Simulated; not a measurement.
## Single-point calculation of SiC

The run: single-point calculation of SiC (P6₃mc, 4 atoms in the cell). Method and program: DFT LDA, scalar-relativistic, plane waves, PAW, PAW set soft_1, no spin polarisation.

The structure derives from an entry of the Crystallography Open Database. Figures and captions count atoms from 1; the log counts them from 0 in places.

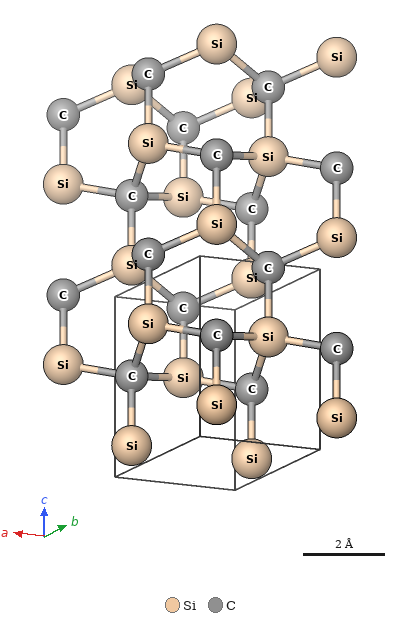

Fig. 1: The input geometry (ball-and-stick view of the cell of the calculation, repeated 2 × 2 × 2, seen at an oblique angle). An atom can appear more than once, as a periodic image.

**Input file**
```yaml
crystal:
  lattice:
    - [3.0759982064, 0.0, 0.0]
    - [-1.5379991032, 2.6638925888, 0.0]
    - [0.0, 0.0, 5.048]
  atoms:
    - { symbol: Si, position: [0.3333333333, 0.6666666667, 0.0] }
    - { symbol: Si, position: [0.6666666667, 0.3333333333, 0.5] }
    - { symbol: C, position: [0.3333333333, 0.6666666667, 0.385] }
    - { symbol: C, position: [0.6666666667, 0.3333333333, 0.885] }
basis:
  ecutwfc: 520.0
kpoints:
  mp_grid: { grid: [6, 6, 4] }
hamiltonian:
  xc: lda
  pseudopotentials: { kind: paw, paw: { folder: soft_1 } }
scf:
  occupations: { method: gaussian, width: 0.1 }
output:
  forces: true
  stress: true
  eigenvalues: true
```

Hardware: 2 threads of Arm Neoverse V1, 24 GiB of memory available, shared host.

Command:
```bash
dft run input.yaml --threads 2 --pin off --max-ram 4096MiB --backend cpu --events-out ev --progress --plain --runs-dir out
```

**Log**
```
Warning: [file] the record states the generating functional pbe (its physics header spells it `PBE`), which answers neither for hamiltonian.xc's functional nor for the lda family's — results may be inconsistent (PPs are generated against a specific XC)
Warning: [file] the record states the generating functional pbe (its physics header spells it `PBE`), which answers neither for hamiltonian.xc's functional nor for the lda family's — results may be inconsistent (PPs are generated against a specific XC)
Engine: dft, aarch64-unknown-linux-gnu
Pseudopotentials: kind: paw
Pseudopotential: Si, paw, valence charge 4, recommended cutoff 420 eV (normal), [file]
Pseudopotential: C, paw, valence charge 4, recommended cutoff 420 eV (normal), [file]
Functional definition: SPW92
  exchange = slater_x
  correlation = pw_c
Crystal: 4 atoms, lattice volume = 41.364 Å³
Basis set: ecut = 520 eV, 1099 PW (Γ)
Bands: 12, of which v1, the nominal top of the filled ones, is band 8 counted from 1 (7 counted from 0)
Symmetry: 12 space group operations
Space group: P63mc (ITA 186), of the structure as read, at distance tolerance 3.5e-5 Å
k-points: 21 of 144 (time reversal used)
Non-local potential: Si, projectors of the file, l = 0: 2, l = 1: 2, l = 2: 1
Non-local potential: C, projectors of the file, l = 0: 2, l = 1: 2, l = 2: 1
PAW form: soft (Blöchl's): semilocal exchange-correlation on the pseudo side does not see the compensation charge
PAW frozen core: Si, regenerated for the run's functional, and the local potential with it (the file was generated under x = pbe(κ = 0.804, μ = 0.2195149727645171), c = pbe(β = 0.06672455060314922))
PAW frozen core: C, regenerated for the run's functional, and the local potential with it (the file was generated under x = pbe(κ = 0.804, μ = 0.2195149727645171), c = pbe(β = 0.06672455060314922))
PAW one-centre angular grid: Si, 110 points (default); XC on 64 Gauss nodes
PAW one-centre angular grid: C, 110 points (default); XC on 64 Gauss nodes
Initial density: superposition of atomic densities (chi_scale 0.1, normalization cell, long waves kept (reshape's long-wave potential 0.00 eV rms))
Initial wavefunctions: pseudopotential atomic-orbital guess
Functional: x = slater, c = lda
SCF iter   1: F=—  HF=-1707.470868 eV  |F-HF|=—  |Δ(HF+E_count)|=         —  Δρ=1.38e-1  dr2=9.61e0  ethr=3.10e-3  ⟨swp⟩=5.3  Hψ=1706  notcnv=0
preconditioner: auto → none  [insulator: Δε(μ)=4.372 eV  Ē_g=12.717 eV  σ=0.100 eV  W_gap=1.00  n_scr=2 (ndim 8)  ℏωp=23.1 eV  f_vac=0.000  D(μ)=0.00/eV (n_scr^D=0)  ε∞_Penn≈4.3]
SCF iter   2: F=—  HF=-1704.565736 eV  |F-HF|=—  |Δ(HF+E_count)|=    2.91e0  Δρ=5.01e-2  dr2=6.78e-1  ethr=3.10e-3  ⟨swp⟩=4.2  Hψ=839  notcnv=0
SCF iter   3: F=—  HF=-1704.367750 eV  |F-HF|=—  |Δ(HF+E_count)|=   1.98e-1  Δρ=1.87e-2  dr2=7.55e-2  ethr=3.10e-3  ⟨swp⟩=2.4  Hψ=569  notcnv=0
SCF iter   4: F=—  HF=-1704.350893 eV  |F-HF|=—  |Δ(HF+E_count)|=   1.69e-2  Δρ=1.47e-3  dr2=5.39e-4  ethr=4.72e-4  ⟨swp⟩=1.6  Hψ=292  notcnv=0
SCF iter   5: F=—  HF=-1704.351036 eV  |F-HF|=—  |Δ(HF+E_count)|=   1.43e-4  Δρ=1.99e-4  dr2=5.72e-6  ethr=3.37e-6  ⟨swp⟩=2.2  Hψ=409  notcnv=0
SCF iter   6: F=—  HF=-1704.351035 eV  |F-HF|=—  |Δ(HF+E_count)|=   1.54e-6  Δρ=4.41e-5  dr2=5.16e-7  ethr=3.58e-8  ⟨swp⟩=2.5  Hψ=424  notcnv=0
SCF iter   7: F=-1704.351034 eV  HF=-1704.351034 eV  |F-HF|=7.91e-9  |Δ(HF+E_count)|=   1.61e-7  Δρ=9.57e-6  dr2=1.93e-8  ethr=6.25e-10  ⟨swp⟩=6.4  Hψ=1446  notcnv=0
SCF 1 converged in 7 iterations: F = -1704.351034 eV  dr2 = 1.93e-8
  greatest PAW one-centre occupation: 0.640 electrons in one spin orbital (limit 2), on the C atom at site 3 (counted from 0), in its partial waves of l = 0
```

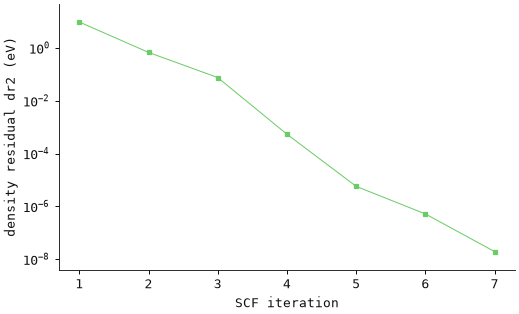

Fig. 2: Convergence of the self-consistent field: density residual dr2 against the SCF iteration. The residual falls at every step.

```
SCF converged after 7 iterations
Free energy (F): -1704.351034 eV
Harris-Foulkes:  -1704.351034 eV  (|F-HF|=7.91e-9)
Internal energy: -1704.351034 eV  (E = F + TS)
E sigma→0 (E₀):  -1704.351034 eV
Fermi energy:    10.649647 eV
--- Per-component energies (eV) ---
  E_band       = 54.181880
  E_kinetic    = 266.800471
  E_local      = -196.490875  (includes V_loc(G=0)·N_el)
  E_nonlocal   = 94.381295
  E_hartree    = 64.171638
  E_xc         = -209.794933
  E_vxc        = -217.463263  (∫ρ·V_xc dr)
  E_paw        = -1155.141879  (= ΣΔE_a)
  E_vpaw       = -21.388236  (= ΣTr[D̂ρ^β])
  E_aug_tail   = 0.000021  (compensation charges beyond the density's cutoff)
  E_ewald      = -568.571100
  E_core_change = 0.294327  (= ΣΔE_core)
  E_smearing   = -0.000000  (= −TS)
  E_closure    = -0.000000  (closes the sum)
  Σ components = -1704.351034   (vs F -1704.351034, Δ=0.00e0)
--- Forces (eV/Å), atoms counted from 1 ---
  atom   1  Si    -0.00000000     0.00000000     0.72557908
  atom   2  Si    -0.00000000    -0.00000000     0.72557908
  atom   3  C     -0.00000000     0.00000000    -0.72555761
  atom   4  C      0.00000000    -0.00000000    -0.72555761
  max |Σ_I F_I| component: 4.29e-5 eV/Å
--- Stress (GPa, compression-positive) ---
       -2.523304      -0.000000      -0.000000
       -0.000000      -2.523304       0.000000
       -0.000000       0.000000      -6.903670
  P = ⅓ Tr σ = -3.9834 GPa (-39.834 kbar)
--- Band table (eV; the first three rows and the last of 21) ---
  k-point 0: bands = ["-6.0944", "-2.5431", "0.8322", "7.9928", "7.9928", "9.2731", "9.2731", "9.5461", "14.1221", "15.5609", "15.9468", "15.9468"]
  k-point 1: bands = ["-5.7904", "-3.5510", "2.3399", "7.9892", "8.1570", "8.1570", "9.0591", "9.0591", "14.3968", "16.0696", "16.0696", "16.3037"]
  k-point 2: bands = ["-4.9013", "-4.9013", "5.1107", "5.1107", "8.5831", "8.5831", "8.5831", "8.5831", "15.1870", "15.1870", "16.6183", "16.6183"]
  k-point 20: bands = ["-1.1997", "-1.1997", "1.5955", "1.5955", "3.6579", "3.6579", "7.7919", "7.7919", "14.3056", "14.3056", "15.4001", "15.4001"]
```

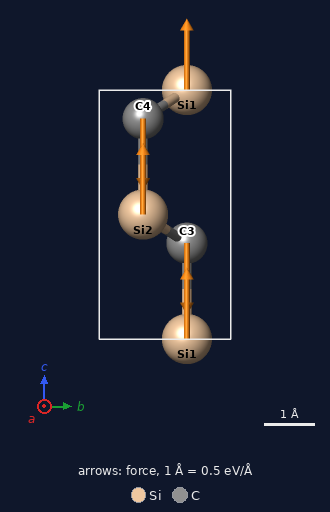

Fig. 3: Forces on the atoms as orange arrows (ball-and-stick view of the cell of the calculation, along the a axis; atoms are numbered from 1 in the order of the input). The largest act on Si1, Si2 (0.73 eV/Å); C3, C4 (0.73 eV/Å). The geometry is not a stationary point of this energy.

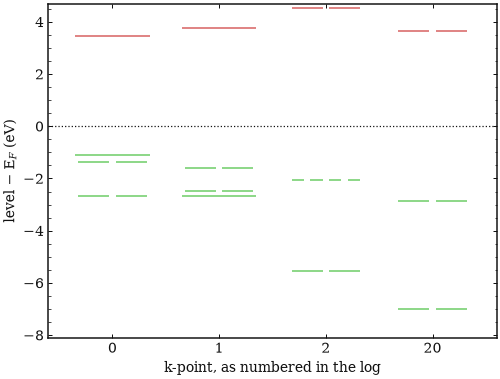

Fig. 4: Kohn–Sham levels near the Fermi level (dotted) at the few k-points that the log prints; levels within 0.02 eV of each other stand side by side. Among these points the highest filled and lowest empty levels are 4.58 eV apart; the gap on the full mesh, 2.21 eV, has an edge at a point that isn't printed.

**Summary**

```json
{"quantity": "outcome", "value": "converged"}
{"quantity": "space group (tolerance 0.01 Å)", "value": "P6₃mc (186)"}
{"quantity": "electrons treated", "value": "16"}
{"quantity": "free energy", "value": "−1704.3510 eV"}
{"quantity": "Fermi energy", "value": "10.650 eV"}
{"quantity": "gap on the k-point mesh", "value": "2.21 eV"}
{"quantity": "pressure", "value": "−3.98 GPa"}
{"quantity": "largest force (length of the vector)", "value": "0.726 eV/Å"}
{"quantity": "wall time", "value": "0.99 s (CPU time 1.8 s)"}
{"quantity": "peak memory", "value": "0.28 GiB"}
```

**Remarks**

Warnings of the run: the PAW datasets were made with another functional.
